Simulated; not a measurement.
# The gap of CdF₂ as spectra show it

CdF₂, cubic, space group Fm3̄m (No. 225); a = 5.388 Å. Calculated with the LDA functional (a plane-wave cutoff of 420 eV and 8 × 8 × 8 k-points); the density of states was taken on 14 × 14 × 14 k-points. Each shell's density of states is weighted with its atomic cross section and broadened (Gaussian of 0.3 eV, Lorentzian of 0.2 eV growing by 0.05 eV per eV of depth). The inverse spectrum is the broadened density of empty states without matrix elements.

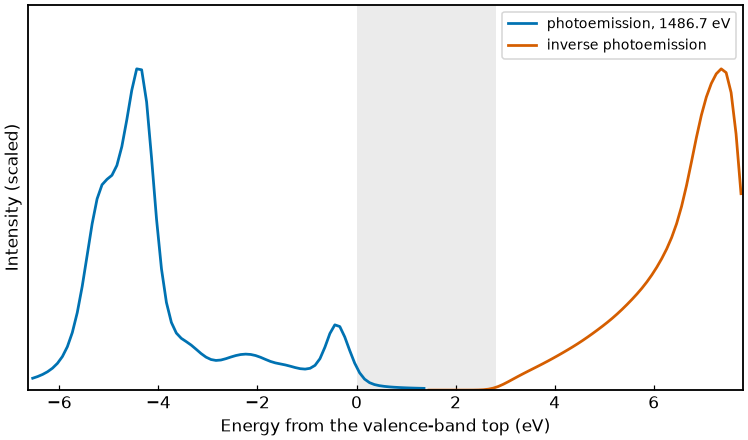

The levels leave a gap of 2.8 eV (shaded). Read at a tenth of each curve's maximum in the plot, the two spectra stand 4.1 eV apart: the photoemission edge lies 0.1 eV below the highest filled state and the inverse spectrum sets in 1.2 eV above the lowest empty state, since few states lie there. By the density of states the highest filled states are mainly F 2p (86 %) with Cd 4d (14 %); the lowest empty ones are mainly Cd 5s (73 %) with F 2s (14 %) and F 2p (12 %). Weighted with their cross sections, the filled states in the plot are almost purely Cd 4d (94 %).

With LDA, a closed shell like Cd 4d comes out too close to the valence-band top. LDA as a rule gives too small a gap.

Measured cost: 4 s on 2 threads of Arm Neoverse V1, shared host (SCF, bands and DOS, LDA, CdF2, 3 atoms, k-mesh 8×8×8, cutoff 420 eV, dense mesh 14×14×14).
